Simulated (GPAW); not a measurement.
**FeS2 (Marcasite): G0W0 on several meshes in GPAW**

Wanted: mesh dependence and cost of G0W0 for FeS2 (Marcasite).

Program: GPAW 26.7.0. Level of theory: LDA and many-body steps on it, plane waves. Results are calculated unless marked as measured.

The database entry behind the starting cell differs from later determinations by our own check (an axis about 0.6 % short against later determinations), so it need not match the best structure at ambient conditions.

## Step 1: Set-up

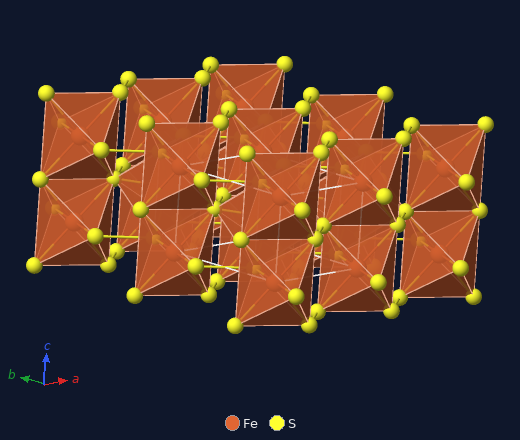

Start, viewed slightly off an axis; iron orange, sulfur yellow. 2×2×1 cells are drawn. Some periodic images of atoms are drawn too.

Coordinates:

```
Fe S
1.0
     4.44000    0.00000    0.00000
     0.00000    5.39000    0.00000
     0.00000    0.00000    3.37000
Fe S
2 4
Direct
  0.00000 0.00000 0.00000
  0.50000 0.50000 0.50000
  0.20300 0.37500 0.00000
  0.29700 0.87500 0.50000
  0.79700 0.62500 0.00000
  0.70300 0.12500 0.50000
```

The cell and positions come from the Crystallography Open Database and are kept as given unless a step says otherwise.

## Step 2: Empty states on the mesh, 4×4×4 mesh, 380 bands

This step: GPAW 26.7.0; DFT, LDA, plane waves, PAW.

The sums over transitions need many empty states on a uniform mesh; this step solves for them.

Contents of run.py:

```python
import json
import numpy as np
from gpaw.mpi import world
from gpaw import GPAW

calc = GPAW('gs.gpw').fixed_density(kpts={'size': (4, 4, 4), 'gamma': True},
    parallel={'domain': 1, 'band': 1},
    txt='nscf.txt')
calc.diagonalize_full_hamiltonian(nbands=380)
calc.write('full.gpw', mode='all')
res = {}
kpts = calc.get_ibz_k_points()
res['kpts'] = kpts
res['eigenvalues'] = [calc.get_eigenvalues(kpt=k) for k in range(len(kpts))]
res['n_electrons'] = calc.get_number_of_electrons()

if world.rank == 0:
    with open('result.json', 'w') as f:
        json.dump(res, f, default=lambda x: x.tolist())
```

Launch:

```
mpirun -n 8 gpaw python run.py
```

Numbers of over 12 decimals in the logs are rounded to 6 here.

Log:

```text
Diagonalizing LCAO Hamiltonian
Converting LCAO to pw mode
convergence criteria:
- Maximum integral of absolute [eigenst]ate change: 4e-08 eV^2 / valence electron
maximum number of iterations: 100

SCF iterations
|iter     |     time |      energy | eigst |  dens |
|iter:   1|  |             | +1.07 |       |
|iter:   2|  |             | -0.66 |       |
|iter:   3|  |             | -1.39 |       |
[...]
|iter:  17|  |             | -7.08 |       |
|iter:  18|  |             | -7.37 |       |
|iter:  19|  |             | -7.51c|       |
SCF steps: 19
  __  _  _
 | _ |_)|_||  |
 |__||  | ||/\| - 26.7.0

Input parameters:
  mode=PW(ecut=600.0),
  convergence={'density': 1e-06, 'bands': -3},
  gpts=array([27, 32, 20]),
  kpts=MonkhorstPack(size=(4, 4, 4), gamma=True),
  maxiter=100,
  nbands=29,
  occupations=Occupations(name='fermi-dirac', width=0.001, fixmagmom=False),
  parallel={'domain': 1, 'band': 1},
  xc=XC(name='LDA')
Matrix size: 2686x2686
# Writing to full.gpw (mode='all')
  [... matrices ...]

timing:  # [seconds]
  Total: 46.424  # ━━━━━━━━━━━━━━━━━━━━━━━━━━━━━━━━━━━━━━━━━━━━━━━━━━━━━━━━━━
```

Run time: 58 s. Hardware: 8 MPI ranks of AMD EPYC 7B13 (Zen 3), shared host; peak memory 6.3 GiB.

This step gave:

| Item | Value |
| --- | --- |
| gap | 0.7619 eV |
| k of the valence top | 0.25, 0, 0.25 |
| k of the conduction bottom | 0, 0.5, 0.5 |
| least direct gap | 1.072 eV |
| k points computed | 30 |
| lowest point of the top converged band, above the valence top | 139.7865 eV |

On this mesh the gap is 0.762 eV.

## Step 3: 4×4×4

G0W0 replaces the xc potential by the self-energy, built once from these orbitals. Only a window of levels is corrected, while the sums run over the empty bands that the input names.

This step: G0W0 on LDA, plane waves, PAW.

Contents of run.py:

```python
import json
import numpy as np
from gpaw.mpi import world
from gpaw.response.g0w0 import G0W0

gw = G0W0('full.gpw',
    filename='gw',
    kpts=[0, 8, 10, 13],
    bands=(18, 22),
    ecut=96,
    nbands=172,
    integrate_gamma='WS',
    ppa=True)
gw.calculate()
res = {mode: {k: v for k, v in r.items() if k != 'sigma_eskwn'}
       for mode, r in gw.all_results.items()}

if world.rank == 0:
    with open('result.json', 'w') as f:
        json.dump(res, f, default=lambda x: x.tolist())
```

Launch:

```
mpirun -n 8 gpaw python run.py
```

Log:

```text
Using integrator: PointIntegrator
FrequencyGridDescriptor(from 0.000+0.000j to 0.000+27.211j eV, 2 points)
Nonperiodic BCs:  [False False False]
Using integrator: PointIntegrator
FrequencyGridDescriptor(from 0.000+0.000j to 0.000+27.211j eV, 2 points)
Nonperiodic BCs:  [False False False]
  ___  _ _ _
 |   || | | |
 | | || | | |
 |__ ||_____|
 |___|

BZ k-points: Symmetries present (total): 4

  [... matrices ...]
64 k-points: 4 x 4 x 4 Monkhorst-Pack grid + [1/8,1/8,1/8]
30 k-points in the irreducible part of the Brillouin zone
       k-points in crystal coordinates                weights
   0:     0.00000000    0.00000000    0.00000000          1/64
   1:     0.00000000    0.00000000    0.25000000          2/64
   2:     0.00000000    0.00000000    0.50000000          1/64
   3:     0.00000000    0.25000000    0.00000000          2/64
   4:     0.00000000    0.25000000    0.25000000          4/64
   5:     0.00000000    0.25000000    0.50000000          2/64
   6:     0.00000000    0.50000000    0.00000000          1/64
   7:     0.00000000    0.50000000    0.25000000          2/64
   8:     0.00000000    0.50000000    0.50000000          1/64
   9:     0.25000000   -0.25000000    0.00000000          2/64
          ...
  29:     0.50000000    0.50000000    0.50000000          1/64

Distributing spins, k-points and bands (1 x 4 x 4) over 8 processes
Number of blocks: 1

Quasi particle states:
k-points (IBZ indices): [0, 8, 10, 13]
Band range: (18, 22)
  [... matrices ...]
Computational parameters:
Plane wave cut-off: 96 eV
Number of bands: 172
Coulomb cutoff: None
Broadening: 0.1 eV

fxc modes: GW
Kernel: RPA
Using Godby-Needs plasmon-pole approximation:
  Fitting energy: i*E0, E0 = 1.000 Hartree
Summing all q:

Calculating screened Coulomb potential
No Coulomb truncation
FrequencyGridDescriptor(from 0.000+0.000j to 0.000+27.211j eV, 2 points)
Removing empty qpoint cache files...

Calculating chi0 body with:
    Ground state adapter containing:
    Number of spins: 1
    Number of kpoints: 64
    Number of irreducible kpoints: 30
    Number of completely occupied states: 20
    Number of partially occupied states: 20
    Occupied states memory: 5.2734375 M / cpu

    Linear response parametrization:
    q_c: [0.0, 0.0, 0.0]
    Number of frequency points: 2
    Planewave cutoff: 96.0
    Number of bands: 172
    Number of planewaves: 175
    Broadening (eta): 1e-06
    comm.size: 8
    kncomm.size: 8
    blockcomm.size: 1

    Memory estimate of potentially large arrays:
        chi0_wGG: 0.934601 M / cpu
Integrating chi0 body.

Symmetries of q_c:
    Direct symmetries (Uq -> q): 4
    Indirect symmetries (TUq -> q): 0
In total 4 allowed symmetries.

  [... matrices ...]
30 groups of equivalent kpoints. 53.125% reduction.

Integral kind: response function
Integrating chi0 head and wings.

Symmetries of q_c:
    Direct symmetries (Uq -> q): 4
    Indirect symmetries (TUq -> q): 0
In total 4 allowed symmetries.

  [... matrices ...]
30 groups of equivalent kpoints. 53.125% reduction.

Integral kind: response function wings

Calculating chi0 body with:
    Ground state adapter containing:
    Number of spins: 1
    Number of kpoints: 64
    Number of irreducible kpoints: 30
    Number of completely occupied states: 20
    Number of partially occupied states: 20
    Occupied states memory: 5.2734375 M / cpu

    Linear response parametrization:
[... the further q-points ...]

Results:
f:      Occupation numbers
eps:     KS-eigenvalues [eV]
vxc:     KS vxc [eV]
exx:     Exact exchange [eV]
sigma:   Self-energies [eV]
dsigma:  Self-energy derivatives
Z:       Renormalization factors
qp:      QP-energies [eV]

k-point 0 (0): (0.000, 0.000, 0.000)                GW
band       f     eps     vxc     exx   sigma  dsigma       Z      qp
                                                                   GW
  18   1.000   8.589 -29.479 -33.436   4.759  -0.442   0.693   9.145
  19   1.000   8.831 -28.649 -30.392   2.605  -0.414   0.707   9.440
  20   0.000  10.541 -16.007 -11.995  -3.360  -0.270   0.787  11.055
  21   0.000  10.759 -30.646 -25.942  -3.504  -0.414   0.707  11.608

k-point 1 (8): (0.000, 0.500, 0.500)                GW
band       f     eps     vxc     exx   sigma  dsigma       Z      qp
                                                                   GW
  18   1.000   9.027 -30.259 -35.750   6.202  -0.454   0.688   9.515
  19   1.000   9.027 -30.259 -35.750   6.201  -0.454   0.688   9.515
[...]
k-point 2 (10): (0.250, -0.250, 0.250)                GW
band       f     eps     vxc     exx   sigma  dsigma       Z      qp
                                                                   GW
[...]
k-point 3 (13): (0.250, 0.000, 0.250)                GW
band       f     eps     vxc     exx   sigma  dsigma       Z      qp
                                                                   GW
[...]
19   1.000   9.379 -28.454 -32.736   4.914  -0.414   0.707   9.826
  20   0.000  10.618 -27.311 -20.843  -5.232  -0.385   0.722  11.510
  21   0.000  10.994 -27.384 -21.845  -4.408  -0.386   0.722  11.811
```

It took 2.5 min on 8 MPI ranks; peak memory 3.4 GiB; 20 min of CPU time.

Numbers from this step:

| Quantity | Value |
| --- | --- |
| G0W0 gap on the mesh | 1.229 eV |
| least direct G0W0 gap on the computed points | 1.505 eV |
| Z at the valence top | 0.7070 |
| Z at the conduction bottom | 0.7871 |
| starting gap on the mesh | 0.7619 eV |
| k of the valence top | 0.25, 0, 0.25 |
| k of the conduction bottom | 0, 0, 0 |

The gap on the mesh goes from 0.76 eV to 1.23 eV, a correction of +0.47 eV.

## Step 4: Empty states on the mesh, 2×2×4 mesh, 182 bands

This step: DFT, LDA, plane waves, PAW.

Contents of run.py:

```python
import json
import numpy as np
from gpaw.mpi import world
from gpaw import GPAW

calc = GPAW('gs.gpw').fixed_density(kpts={'size': (2, 2, 4), 'gamma': True},
    nbands=212,
    convergence={'bands': 182},
    txt='nscf.txt')
calc.write('full.gpw', mode='all')
res = {}
kpts = calc.get_ibz_k_points()
res['kpts'] = kpts
res['eigenvalues'] = [calc.get_eigenvalues(kpt=k) for k in range(len(kpts))]
res['n_electrons'] = calc.get_number_of_electrons()

if world.rank == 0:
    with open('result.json', 'w') as f:
        json.dump(res, f, default=lambda x: x.tolist())
```

Launch:

```
mpirun -n 8 gpaw python run.py
```

Log:

```text
Diagonalizing LCAO Hamiltonian
Converting LCAO to pw mode
convergence criteria:
- Maximum integral of absolute [eigenst]ate change: 4e-08 eV^2 / valence electron
maximum number of iterations: 100

SCF iterations
|iter     |     time |      energy | eigst |  dens |
|iter:   1|  |             | +4.38 |       |
|iter:   2|  |             | +3.17 |       |
|iter:   3|  |             | +1.99 |       |
[...]
|iter:  13|  |             | -6.55 |       |
|iter:  14|  |             | -7.15 |       |
|iter:  15|  |             | -7.53c|       |
SCF steps: 15
  __  _  _
 | _ |_)|_||  |
 |__||  | ||/\| - 26.7.0

Input parameters:
  mode=PW(ecut=600.0),
  convergence={'bands': 182},
  gpts=array([27, 32, 20]),
  kpts=MonkhorstPack(size=(2, 2, 4), gamma=True),
  maxiter=100,
  nbands=212,
  occupations=Occupations(name='fermi-dirac', width=0.001, fixmagmom=False),
  parallel={},
  xc=XC(name='LDA')
# Writing to full.gpw (mode='all')
  [... matrices ...]

timing:  # [seconds]
  Total: 0.179  # ━━━━━━━━━━━━━━━━━━━━━━━━━━━━━━━━━━━━━━━━━━━━━━━━━━━━━━━━━━━
```

Wall time 27 s (8 MPI ranks); peak memory 1.6 GiB; 3.5 min of CPU time.

This step gave:

- gap: 0.7702 eV
- k of the valence top: 0, 0.5, 0.25
- k of the conduction bottom: 0, 0.5, 0.5
- least direct gap: 1.114 eV
- k points computed: 12
- lowest point of the top converged band, above the valence top: 76.3670 eV

On this mesh the gap is 0.770 eV.

## Step 5: 2×2×4

This step: G0W0 on LDA, plane waves, PAW.

Contents of run.py:

```python
import json
import numpy as np
from gpaw.mpi import world
from gpaw.response.g0w0 import G0W0

gw = G0W0('full.gpw',
    filename='gw',
    kpts=[0, 4, 5],
    bands=(18, 22),
    ecut=96,
    nbands=172,
    integrate_gamma='WS',
    ppa=True)
gw.calculate()
res = {mode: {k: v for k, v in r.items() if k != 'sigma_eskwn'}
       for mode, r in gw.all_results.items()}

if world.rank == 0:
    with open('result.json', 'w') as f:
        json.dump(res, f, default=lambda x: x.tolist())
```

Launch:

```
mpirun -n 8 gpaw python run.py
```

Log:

```text
Using integrator: PointIntegrator
FrequencyGridDescriptor(from 0.000+0.000j to 0.000+27.211j eV, 2 points)
Nonperiodic BCs:  [False False False]
Using integrator: PointIntegrator
FrequencyGridDescriptor(from 0.000+0.000j to 0.000+27.211j eV, 2 points)
Nonperiodic BCs:  [False False False]
  ___  _ _ _
 |   || | | |
 | | || | | |
 |__ ||_____|
 |___|

BZ k-points: Symmetries present (total): 4

  [... matrices ...]
16 k-points: 2 x 2 x 4 Monkhorst-Pack grid + [1/4,1/4,1/8]
12 k-points in the irreducible part of the Brillouin zone
       k-points in crystal coordinates                weights
   0:     0.00000000    0.00000000    0.00000000          1/16
   1:     0.00000000    0.00000000    0.25000000          2/16
   2:     0.00000000    0.00000000    0.50000000          1/16
[...]
9:     0.50000000    0.50000000    0.00000000          1/16
          ...
  11:     0.50000000    0.50000000    0.50000000          1/16

Distributing spins, k-points and bands (1 x 3 x 4) over 8 processes
Number of blocks: 1

Quasi particle states:
k-points (IBZ indices): [0, 4, 5]
Band range: (18, 22)
  [... matrices ...]
Computational parameters:
Plane wave cut-off: 96 eV
Number of bands: 172
Coulomb cutoff: None
Broadening: 0.1 eV

fxc modes: GW
Kernel: RPA
Using Godby-Needs plasmon-pole approximation:
  Fitting energy: i*E0, E0 = 1.000 Hartree
Summing all q:

Calculating screened Coulomb potential
No Coulomb truncation
FrequencyGridDescriptor(from 0.000+0.000j to 0.000+27.211j eV, 2 points)
Removing empty qpoint cache files...

Calculating chi0 body with:
    Ground state adapter containing:
    Number of spins: 1
    Number of kpoints: 16
    Number of irreducible kpoints: 12
    Number of completely occupied states: 20
    Number of partially occupied states: 20
[...]
chi0_wGG: 0.934601 M / cpu
Integrating chi0 body.

Symmetries of q_c:
    Direct symmetries (Uq -> q): 4
    Indirect symmetries (TUq -> q): 0
In total 4 allowed symmetries.

  [... matrices ...]
12 groups of equivalent kpoints. 25.0% reduction.

Integral kind: response function
Integrating chi0 head and wings.

Symmetries of q_c:
    Direct symmetries (Uq -> q): 4
    Indirect symmetries (TUq -> q): 0
In total 4 allowed symmetries.

  [... matrices ...]
12 groups of equivalent kpoints. 25.0% reduction.

Integral kind: response function wings

Calculating chi0 body with:
    Ground state adapter containing:
    Number of spins: 1
    Number of kpoints: 16
    Number of irreducible kpoints: 12
    Number of completely occupied states: 20
    Number of partially occupied states: 20
    Occupied states memory: 5.2734375 M / cpu

    Linear response parametrization:
[... the further q-points ...]

Results:
f:      Occupation numbers
eps:     KS-eigenvalues [eV]
vxc:     KS vxc [eV]
exx:     Exact exchange [eV]
sigma:   Self-energies [eV]
dsigma:  Self-energy derivatives
Z:       Renormalization factors
qp:      QP-energies [eV]

k-point 0 (0): (0.000, 0.000, 0.000)                GW
band       f     eps     vxc     exx   sigma  dsigma       Z      qp
                                                                   GW
  18   1.000   8.589 -29.479 -33.475   4.783  -0.441   0.694   9.135
  19   1.000   8.831 -28.649 -30.524   2.718  -0.413   0.708   9.428
  20   0.000  10.541 -16.007 -11.870  -3.475  -0.268   0.789  11.064
[...]
k-point 1 (4): (0.000, 0.500, 0.250)                GW
band       f     eps     vxc     exx   sigma  dsigma       Z      qp
                                                                   GW
[...]
k-point 2 (5): (0.000, 0.500, 0.500)                GW
band       f     eps     vxc     exx   sigma  dsigma       Z      qp
                                                                   GW
[...]
20   0.000  10.141 -30.792 -24.912  -4.527  -0.414   0.707  11.098
  21   0.000  10.141 -30.792 -24.912  -4.527  -0.414   0.707  11.098
```

Wall time 31 s (8 MPI ranks); peak memory 2.6 GiB; 4 min of CPU time.

This step gave:

| Property | Result |
| --- | --- |
| G0W0 gap on the points computed | 1.265 eV |
| least direct G0W0 gap on the computed points | 1.590 eV |
| Z at the valence top | 0.7068 |
| Z at the conduction bottom | 0.7888 |
| starting gap on the mesh | 0.7702 eV |
| k of the valence top | 0, 0.5, 0.25 |
| k of the conduction bottom | 0, 0, 0 |

Against G0W0 in GPAW (4×4×4 mesh, 172 bands, screening to 96 eV, Godby-Needs plasmon pole), the gap moves by +0.037 eV.

## Step 6: The runs together

Times are wall times on 8 MPI ranks of AMD EPYC 7B13 (Zen 3), shared host, good to a factor of about two.

```csv
run,mesh,bands,screening cutoff (eV),DFT gap (eV),gap on the mesh (eV),direct (eV),time
4×4×4,4×4×4,172,96,0.762,1.229,1.505,2.5 min
2×2×4,2×2×4,172,96,0.770,1.265,1.590,31 s
```

## Step 7: Outcome

```yaml
4x4x4: 1.229 eV
2x2x4: 1.265 eV
known_limits: not at the basis limit; no spin polarisation; d states lean on the start; coarse k mesh
```

What this shows: 2×2×4: +0.037 eV against 4×4×4, +0.008 eV of it in the start. Bands and cutoff are finite, so the gap is not at the basis limit. The miss can reach some tenths of an eV and take either sign; the mesh is an error of its own. These stock PAW sets were not made for GW. A denser mesh or path gives a starting gap of 0.71 eV: the GW mesh misses a band edge, so its gaps are not the fundamental one. The 4×4×4 mesh is coarse for this cell, which bears on the long-range parts of exchange and screening. Mesh or cutoff lie under what a gap needs, so these runs test behaviour and cost; their gaps are not to be quoted. The runs have no spin polarisation. For a closed low-spin shell that is the natural state; where a d or f shell is open it is a constraint, and the gap is then not the crystal's own. With d states at the gap, one-shot GW leans hard on its start.

[Paths, hosts, dates, memory and timing lines, banners, echoed tables and standing remarks are left out of the program output.]

[Logs are printed without paths, hosts, clocks, repeated set-up lines and the standing remarks that a program may print on its own settings, such as how far it seeks lower states.]

[Runs of the session that timed out or met a known fault of the program may be left out.]

[Hosts, paths, dates, database ids (printed as entryN), source tags and the programs' standing remarks are cut or masked in the printed files.]
